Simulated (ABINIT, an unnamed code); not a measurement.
# Diamond (Fd-3m, 2 atoms a cell): G0W0 with ABINIT, start to end, part 2 of 2

Aim: the G0W0 gap of Diamond (Fd-3m, 2 atoms a cell) on LDA, step by step.

ABINIT 10.8.3.22 (patched build); LDA and many-body steps on it, plane waves. Known limits of the many-body steps: not at the basis limit; coarse k mesh.

So far. Step 2 (Ground state): The gap is indirect, with the least direct gap 1.38 eV higher. Step 3 (Bands along the symmetry lines): The gap is 4.142 eV, −0.036 eV from the run before at this level.

### Step 4. Empty states on the mesh, 6×6×6 mesh, 29 bands

Level of this step: DFT, LDA, plane waves, norm-conserving pseudopotentials (ABINIT).

The sums over transitions need many empty states on a uniform mesh; this step solves for them.

run.abi

```
acell 3*1.0 Angstrom
rprim 
  -0.000000000000 1.783370000000 1.783370000000
  1.783370000000 -0.000000000000 1.783370000000
  1.783370000000 1.783370000000 0.000000000000
ntypat 1
znucl 6
natom 2
typat 1 1
xred 
  -0.000000000000 0.000000000000 0.000000000000
  0.250000000000 0.250000000000 0.250000000000
pp_dirpath "pseudos"
pseudos "C.upf"
ecut 37
ngkpt 6 6 6
nshiftk 1
shiftk 0 0 0
kptopt 1
chksymbreak 0
iscf -2
irdden 1
istwfk *1
nband 29
nbdbuf 4
tolwfr 1e-09
nstep 60
prtvol 0
indata_prefix "in"
outdata_prefix "out"
tmpdata_prefix "tmp"
```

Started as:

```
$ abinit run.abi > log
```

Numbers of over 12 decimals in the logs are rounded to 6 here.

What it wrote:

```text
.Version 10.8.3.22 of ABINIT. v10.8.2 released Aug 2026.

 Symmetries : space group Fd -3 m (#227); Bravais cF (face-center cubic)
[... echo of the input left out ...]
== DATASET  1 ==================================================================
-   mpi_nproc: 1, omp_nthreads: -1 (-1 if OMP is not activated)

--- !DatasetInfo
iteration_state: {dtset: 1, }
dimensions: {natom: 2, nkpt: 16, mband: 29, nsppol: 1, nspinor: 1, nspden: 1, mpw: 869, }
cutoff_energies: {ecut:  37.0, pawecutdg:  -1.0, }
electrons: {nelect:   8.00000000E+00, charge:   0.00000000E+00, occopt:   1.00000000E+00, tsmear:   1.00000000E-02, }

 Real(R)+Recip(G) space primitive vectors, cartesian coordinates (Bohr,Bohr^-1):
 R(1)=  0.0000000  3.3700809  3.3700809  G(1)= -0.1483644  0.1483644  0.1483644
 R(2)=  3.3700809  0.0000000  3.3700809  G(2)=  0.1483644 -0.1483644  0.1483644
 R(3)=  3.3700809  3.3700809  0.0000000  G(3)=  0.1483644  0.1483644 -0.1483644
 Unit cell volume ucvol=  7.6551017E+01 bohr^3
 Angles (23,13,12)=  6.00000000E+01  6.00000000E+01  6.00000000E+01 degrees

 getcut: wavevector=  0.0000  0.0000  0.0000  ngfft=  30  30  30
         ecut(hartree)=     37.000   => boxcut(ratio)=   2.30135

 getcut : COMMENT -
  Note that boxcut > 2.2 ; recall that boxcut=Gcut(box)/Gcut(sphere) = 2
  is sufficient for exact treatment of convolution.
  Such a large boxcut is a waste : you could raise ecut
  e.g. ecut=   48.989798 Hartrees makes boxcut=2

--- Pseudopotential description ------------------------------------------------
- C Generated using ONCVPSP code by D. R. Hamann
-  6.00000   4.00000  180309                  znucl, zion, pspdat
12 -1012 1 -1 1234                            pspcod,pspxc,lmax,lloc,mmax
     nproj     2     2
  pspatm : epsatm=    4.35103003
         --- l  ekb(1:nproj) -->
             0    6.431505    0.400560
             1   -4.185684   -0.892924
 pspatm: atomic psp has been read  and splines computed

--------------------------------------------------------------------------------

================================================================================
 prteigrs : about to open file out_EIG
 Non-SCF case, kpt    1 (  0.00000  0.00000  0.00000), residuals and eigenvalues=
  1.65E-11  1.24E-10  2.05E-10  5.57E-10  5.79E-11  7.26E-11  6.77E-10  1.87E-10
  7.74E-10  3.73E-11  1.25E-10  8.00E-11  7.39E-11  1.39E-10  4.50E-10  4.69E-11
  1.09E-10  9.55E-10  3.03E-10  4.70E-10  3.15E-10  2.02E-10  3.67E-10  1.98E-10
  4.90E-10  3.21E-10  2.33E-10  2.09E-09  1.32E-07
 -4.1574E-01  3.6879E-01  3.6879E-01  3.6879E-01  5.7315E-01  5.7315E-01
  5.7315E-01  8.6555E-01  1.0668E+00  1.3603E+00  1.3603E+00  1.3748E+00
  1.3748E+00  1.3748E+00  1.6300E+00  2.0909E+00  2.0909E+00  2.0909E+00
  2.8771E+00  2.8771E+00  2.8771E+00  3.0359E+00  3.0359E+00  3.1137E+00
  3.1137E+00  3.1137E+00  3.2596E+00  3.2596E+00  3.2596E+00
 prteigrs : prtvol=0 or 1, do not print more k-points.

--- !ResultsGS
iteration_state: {dtset: 1, }
comment   : Summary of ground state results
lattice_vectors:
- [ -0.0000000,   3.3700809,   3.3700809, ]
- [  3.3700809,  -0.0000000,   3.3700809, ]
- [  3.3700809,   3.3700809,   0.0000000, ]
lattice_lengths: [   4.76601,    4.76601,    4.76601, ]
lattice_angles: [ 60.000,  60.000,  60.000, ] # degrees, (23, 13, 12)
lattice_volume:   7.6551017E+01
convergence: {deltae:  0.000E+00, res2:  0.000E+00, residm:  9.752E-10, diffor:  0.000E+00, }
etotal    :  -1.20638261E+01
entropy   :   0.00000000E+00
fermie    :   3.68790911E-01
cartesian_stress_tensor: null
pressure_GPa: null
xred      :
- [  0.0000E+00,   0.0000E+00,   0.0000E+00,  C]
- [  2.5000E-01,   2.5000E-01,   2.5000E-01,  C]
cartesian_forces: null
force_length_stats: {min: null, max: null, mean: null, }

 Integrated electronic density in atomic spheres:
 ------------------------------------------------
 Atom  Sphere_radius  Integrated_density
    1        2.00000          4.69161343
    2        2.00000          4.65376417
================================================================================

 ----iterations are completed or convergence reached----

 Mean square residual over all n,k,spin=   30.760E-11; max=  97.515E-11
 reduced coordinates (array xred) for    2 atoms
       0.000000000000      0.000000000000      0.000000000000
       0.250000000000      0.250000000000      0.250000000000

 cartesian coordinates (angstrom) at end:
    1      0.000000     0.000000     0.000000
    2      0.891685     0.891685     0.891685
 length scales=  1.889726125908  1.889726125908  1.889726125908 bohr
              =  1.000000000000  1.000000000000  1.000000000000 angstroms
 prteigrs : about to open file out_EIG
 Eigenvalues (hartree) for nkpt=  16  k points:
 kpt#   1, nband= 29, wtk=  0.00463, kpt=  0.0000  0.0000  0.0000 (reduced coord)
  -0.41574    0.36879    0.36879    0.36879    0.57315    0.57315    0.57315    0.86555
   1.06680    1.36034    1.36034    1.37476    1.37476    1.37476    1.62998    2.09089
   2.09089    2.09089    2.87710    2.87710    2.87710    3.03591    3.03591    3.11370
   3.11370    3.11370    3.25956    3.25956    3.25956
 prteigrs : prtvol=0 or 1, do not print more k-points.

== END DATASET(S) ==============================================================
================================================================================

 -outvars: echo values of variables after computation  --------
            nband          29
             nkpt          16
          spgroup         227
 [... the other variables as echoed above ...]

 Calculation completed.
```

This step gave:

```yaml
gap: 4.162 eV
k_of_the_valence_top: 0, 0, 0
k_of_the_conduction_bottom: 0.3333, 0.3333, 0
least_direct_gap: 5.561 eV
k_points_computed: 16
lowest_point_of_the_top_converged_band_above_the_valence_top: 67.3667 eV
```

On this mesh the gap is 4.162 eV.

### Step 5. Screening, 6×6×6 mesh, 25 bands, screening to 119.7 eV

The RPA dielectric matrix is built and inverted for each q.

This step: RPA screening on LDA, plane waves, norm-conserving pseudopotentials.

Edit run.abi of step 4 so:

```diff
@@ -20,10 +20,11 @@
 chksymbreak 0
-iscf -2
-irdden 1
 istwfk *1
-nband 29
-nbdbuf 4
-tolwfr 1e-09
-nstep 60
-prtvol 0
+occopt 1
+irdwfk 1
+optdriver 3
+nband 25
+ecuteps 4.4
+inclvkb 2
+awtr 1
+symchi 1
 indata_prefix "in"
```

Started as:

```
$ abinit run.abi > log
```

What it wrote:

```text
.Version 10.8.3.22 of ABINIT. v10.8.2 released Aug 2026.

 Symmetries : space group Fd -3 m (#227); Bravais cF (face-center cubic)
[... echo of the input left out ...]
== DATASET  1 ==================================================================
-   mpi_nproc: 1, omp_nthreads: -1 (-1 if OMP is not activated)

--- !DatasetInfo
iteration_state: {dtset: 1, }
dimensions: {natom: 2, nkpt: 16, mband: 25, nsppol: 1, nspinor: 1, nspden: 1, mpw: 869, }
cutoff_energies: {ecut:  37.0, pawecutdg:  -1.0, }
electrons: {nelect:   8.00000000E+00, charge:   0.00000000E+00, occopt:   1.00000000E+00, tsmear:   1.00000000E-02, }

 SCREENING: Calculation of the susceptibility and dielectric matrices

 Based on a program developped by R.W. Godby, V. Olevano, G. Onida, and L. Reining.
 Incorporated in ABINIT by V. Olevano, G.-M. Rignanese, and M. Torrent.
.Using double precision arithmetic ; gwpc =  8

[... cell and pseudopotentials left out ...]
--------------------------------------------------------------------------------

 ==== K-mesh for the wavefunctions ====
 Number of points in the irreducible wedge :    16
[... list of points left out ...]
 Together with 48 symmetry operations and time-reversal symmetry
 yields   216 points in the full Brillouin Zone.

 ==== Q-mesh for the screening function ====
 Number of points in the irreducible wedge :    16
[... list of points left out ...]
 Together with 48 symmetry operations and time-reversal symmetry
 yields   216 points in the full Brillouin Zone.

 setmesh: FFT mesh size selected  =    20x   20x   20
          total number of points  =         8000

 vcoul_init : cutoff-mode = AUXILIARY_FUNCTION
 q-points for optical limit:   1
     1)      0.000010    0.000020    0.000030

- screening: taking advantage of time-reversal symmetry
- Maximum band index for partially occupied states nbvw = 4
- Remaining bands to be divided among processors   nbcw = 21
- Number of bands treated by each node ~21

 Number of electrons calculated from density =    8.0000; Expected =    8.0000
 average of density, n =  0.104505
 r_s =    1.3170
 omega_plasma =   31.1835 [eV]

 calculating chi0 at frequencies [eV] :
  1    0.000000E+00    0.000000E+00
  2    0.000000E+00    3.118352E+01

--------------------------------------------------------------------------------
  q-point number  1        q = ( 0.000000, 0.000000, 0.000000) [r.l.u.]
--------------------------------------------------------------------------------
[... chi0 elements left out ...]
 For q-point:  0.000010 0.000020 0.000030
  dielectric constant =   5.9727
  dielectric constant without local fields =   6.2210

  Average fulfillment of the sum rule on Im[epsilon] for q-point    1 :     60.98  [%]
[... wings left out ...]
  q-point number  2        q = ( 0.166667, 0.000000, 0.000000) [r.l.u.]
--------------------------------------------------------------------------------
[... chi0 elements left out ...]
  Average fulfillment of the sum rule on Im[epsilon] for q-point    2 :     89.57  [%]

 [... 14 further q-points ...]
```

Numbers from this step:

- ε∞ with local fields, on this mesh, along the program's q direction: 5.973
- the same without local fields: 6.221
- plasma frequency: 31.18 eV
- plane waves in the screening matrix: 27

Local fields lower ε∞ by 4 %. On a Γ-centred mesh this coarse the value itself is usually too large, while a short band sum pulls it down.

### Step 6. Self-energy, 6×6×6 mesh, 25 bands, screening to 119.7 eV

The self-energy is evaluated for the states that the input lists, and the levels follow from it, in one-shot runs by the linearised quasiparticle equation.

This step: G0W0 on LDA, plane waves, norm-conserving pseudopotentials.

Edit run.abi of step 5 so:

```diff
@@ -23,8 +23,17 @@
 irdwfk 1
-optdriver 3
+optdriver 4
 nband 25
+gwcalctyp 0
+ecutsigx 37
+symsigma 1
+nkptgw 2
+kptgw 
+  0.0000000000 0.0000000000 0.0000000000
+  0.3333333333 0.3333333333 0.0000000000
+bdgw 
+  2 7
+  3 6
 ecuteps 4.4
-inclvkb 2
-awtr 1
-symchi 1
+irdscr 1
+ppmodel 1
 indata_prefix "in"
```

Started as:

```
$ abinit run.abi > log
```

What it wrote:

```text
.Version 10.8.3.22 of ABINIT. v10.8.2 released Aug 2026.

 Symmetries : space group Fd -3 m (#227); Bravais cF (face-center cubic)
[... echo of the input left out ...]
== DATASET  1 ==================================================================
-   mpi_nproc: 1, omp_nthreads: -1 (-1 if OMP is not activated)

--- !DatasetInfo
iteration_state: {dtset: 1, }
dimensions: {natom: 2, nkpt: 16, mband: 25, nsppol: 1, nspinor: 1, nspden: 1, mpw: 869, }
cutoff_energies: {ecut:  37.0, pawecutdg:  -1.0, }
electrons: {nelect:   8.00000000E+00, charge:   0.00000000E+00, occopt:   1.00000000E+00, tsmear:   1.00000000E-02, }

 SIGMA: Calculation of the GW corrections

 Based on a program developped by R.W. Godby, V. Olevano, G. Onida, and L. Reining.
 Incorporated in ABINIT by V. Olevano, G.-M. Rignanese, and M. Torrent.
.Using double precision arithmetic ; gwpc =  8

[... cell and pseudopotentials left out ...]
--------------------------------------------------------------------------------

 ==== K-mesh for the wavefunctions ====
 Number of points in the irreducible wedge :    16
[... list of points left out ...]
 Together with 48 symmetry operations and time-reversal symmetry
 yields   216 points in the full Brillouin Zone.

 ==== Q-mesh for screening function ====
 Number of points in the irreducible wedge :    16
[... list of points left out ...]
 Together with 48 symmetry operations and time-reversal symmetry
 yields   216 points in the full Brillouin Zone.

 vcoul_init : cutoff-mode = AUXILIARY_FUNCTION
 q-points for optical limit:   1
     1)      0.000010    0.000020    0.000030
 setmesh: FFT mesh size selected  =    32x   32x   32
          total number of points  =        32768

 Number of electrons calculated from density =    8.0000; Expected =    8.0000
 average of density, n =  0.104505
 r_s =    1.3170
 omega_plasma =   31.1835 [eV]

 === KS Band Gaps ===
  >>>> For spin  1
   Minimum direct gap =   5.5609 [eV], located at k-point      :   0.0000  0.0000  0.0000
   Fundamental gap    =   4.1619 [eV], Top of valence bands at :   0.0000  0.0000  0.0000
                                       Bottom of conduction at :   0.3333  0.3333  0.0000
 SIGMA fundamental parameters:
 PLASMON POLE MODEL  1
 number of plane-waves for SigmaX                  869
 number of plane-waves for SigmaC and W             27
 number of plane-waves for wavefunctions           869
 number of bands                                    25
 number of independent spin polarizations            1
 number of spinorial components                      1
 number of k-points in IBZ                          16
 number of q-points in IBZ                          16
 number of symmetry operations                      48
 number of k-points in BZ                          216
 number of q-points in BZ                          216
 number of frequencies for dSigma/dE                 9
 frequency step for dSigma/dE [eV]                0.25
 number of omega for Sigma on real axis              0
 max omega for Sigma on real axis  [eV]           0.00
 zcut for avoiding poles [eV]                     0.10

 EPSILON^-1 parameters (SCR file):
 dimension of the eps^-1 matrix on file             27
 dimension of the eps^-1 matrix used                27
 number of plane-waves for wavefunctions           869
 number of bands                                    25
 number of q-points in IBZ                          16
 number of frequencies                               2
 number of real frequencies                          1
 number of imag frequencies                          1

 matrix elements of self-energy operator (all in [eV])

 Perturbative Calculation

--- !SelfEnergy_ee
iteration_state: {dtset: 1, }
kpoint     : [   0.000,    0.000,    0.000, ]
spin       : 1
KS_gap     :    5.561
QP_gap     :    7.196
Delta_QP_KS:    1.635
data: !SigmaeeData |
     Band     E0 <VxcDFT>   SigX SigC(E0)      Z dSigC/dE  Sig(E)    E-E0       E
        2  10.035 -16.825 -19.311   2.334   0.835  -0.198 -16.951  -0.127   9.909
        3  10.035 -16.825 -19.311   2.334   0.835  -0.198 -16.951  -0.127   9.909
        4  10.035 -16.825 -19.311   2.334   0.835  -0.198 -16.951  -0.127   9.909
        5  15.596 -15.621  -9.487  -4.331   0.836  -0.196 -14.113   1.508  17.104
        6  15.596 -15.621  -9.487  -4.331   0.836  -0.196 -14.113   1.508  17.104
        7  15.596 -15.621  -9.487  -4.331   0.836  -0.196 -14.113   1.508  17.104

--- !SelfEnergy_ee
iteration_state: {dtset: 1, }
kpoint     : [   0.333,    0.333,    0.000, ]
spin       : 1
KS_gap     :    9.488
QP_gap     :   11.132
Delta_QP_KS:    1.643
data: !SigmaeeData |
     Band     E0 <VxcDFT>   SigX SigC(E0)      Z dSigC/dE  Sig(E)    E-E0       E
        3   4.709 -15.944 -20.324   3.716   0.820  -0.220 -16.488  -0.543   4.166
        4   4.709 -15.944 -20.324   3.716   0.820  -0.220 -16.488  -0.543   4.166
        5  14.197 -14.412  -8.811  -4.298   0.844  -0.185 -13.312   1.100  15.297
        6  17.756 -13.422  -7.015  -5.040   0.844  -0.185 -12.269   1.153  18.910

== END DATASET(S) ==============================================================
================================================================================

 -outvars: echo values of variables after computation  --------
           etotal      0.0000000000E+00
            nband          25
             nkpt          16
          spgroup         227
 [... the other variables as echoed above ...]

 Calculation completed.
```

This step gave:

| Quantity | Value |
| --- | --- |
| G0W0 gap on the points computed | 5.388 eV |
| starting gap on the mesh | 4.162 eV |
| k of the valence top | 0, 0, 0 |
| k of the conduction bottom | 0.3333, 0.3333, 0 |
| Z at the valence top | 0.835 |
| Z at the conduction bottom | 0.844 |
| least direct G0W0 gap on the computed points | 7.195 eV |

The gap on the mesh goes from 4.16 eV to 5.39 eV, a correction of +1.23 eV.

Limits: finite bands, cutoff and mesh; coarse k mesh. v1 is the top filled band, c1 the lowest empty one. Levels before and after the correction, in eV, zero at the valence-band top of each column:

```
           conduction bottom  valence top
Kohn-Sham               4.16         0.00
     G0W0               5.39         0.00
```

```
                           level  energy (eV)
Kohn-Sham                Γ v3-v1        0.000
Kohn-Sham                Γ c1-c3        5.561
Kohn-Sham  (0.333 0.333 0) v2-v1       -5.326
Kohn-Sham     (0.333 0.333 0) c1        4.162
Kohn-Sham     (0.333 0.333 0) c2        7.721
     G0W0                Γ v3-v1        0.000
     G0W0                Γ c1-c3        7.195
     G0W0  (0.333 0.333 0) v2-v1       -5.743
     G0W0     (0.333 0.333 0) c1        5.388
     G0W0     (0.333 0.333 0) c2        9.001
```

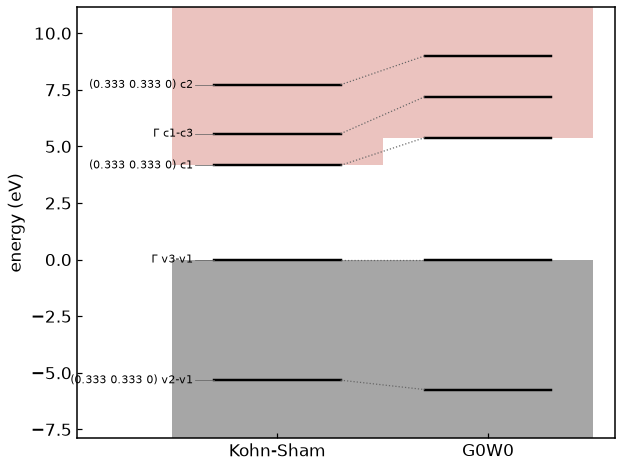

Levels before and after the correction. Shaded: valence and conduction bands.

### Step 8. Summary of results

| Quantity | Value |
| --- | --- |
| LDA gap | 4.14 eV, indirect |
| G0W0 gap on the mesh | 5.39 eV |
| GW settings | 6×6×6 mesh, 25 bands, screening to 119.7 eV, Godby-Needs plasmon pole |
| known limits | not at the basis limit; coarse k mesh |

What this shows: G0W0 moves the gap on the mesh from 4.16 eV to 5.39 eV (+1.23 eV), with Z of 0.83 and 0.84 at the edges. Local fields lower the RPA ε∞ on this mesh from 6.22 to 5.97; a Γ-centred mesh this coarse tends to raise both, most where the direct gap is narrow, while a short band sum lowers them. Only 2 of the mesh's irreducible points were corrected, so a valley elsewhere could overtake. Against experiment, by G0W0@LDA: the gap of 5.37 eV lies −0.10 eV from the measured 5.47 eV (kind not stated, quoted 2024); the gap of 5.37 eV lies −0.13 eV from the measured 5.5 eV (kind not stated, quoted 2019). The calculation has static nuclei and no excitons; a measured gap holds zero-point and thermal motion, which mostly lowers it. Bands and cutoff are finite, so the gap is not at the basis limit. The miss can reach some tenths of an eV and take either sign; the mesh is an error of its own. In the G0W0 run levels were corrected at 2 k points alone, so a gap called «on the mesh» is the least over those, and an edge elsewhere would be missed. The 6×6×6 mesh is coarse for this cell, which bears on the long-range parts of exchange and screening.

[Paths, hosts, dates, memory and timing lines, banners, echoed tables and standing remarks are left out of the program output.]

[Logs are printed without paths, hosts, clocks, repeated set-up lines and the standing remarks that a program may print on its own settings, such as how far it seeks lower states.]

[Runs of the session that timed out or met a known fault of the program may be left out.]

[Hosts, paths, dates, database ids (printed as entryN), source tags and the programs' standing remarks are cut or masked in the printed files.]

[G0W0 gaps are taken among the corrected bands and points alone; a level outside them can change the order at an edge.]

[Where the unnamed code stands beside ABINIT at settings called matched, ABINIT's density can come from a denser mesh and the files from another edition; pairs whose starting gaps differed by over 0.03 eV were left out, so agreement reads better than it is.]
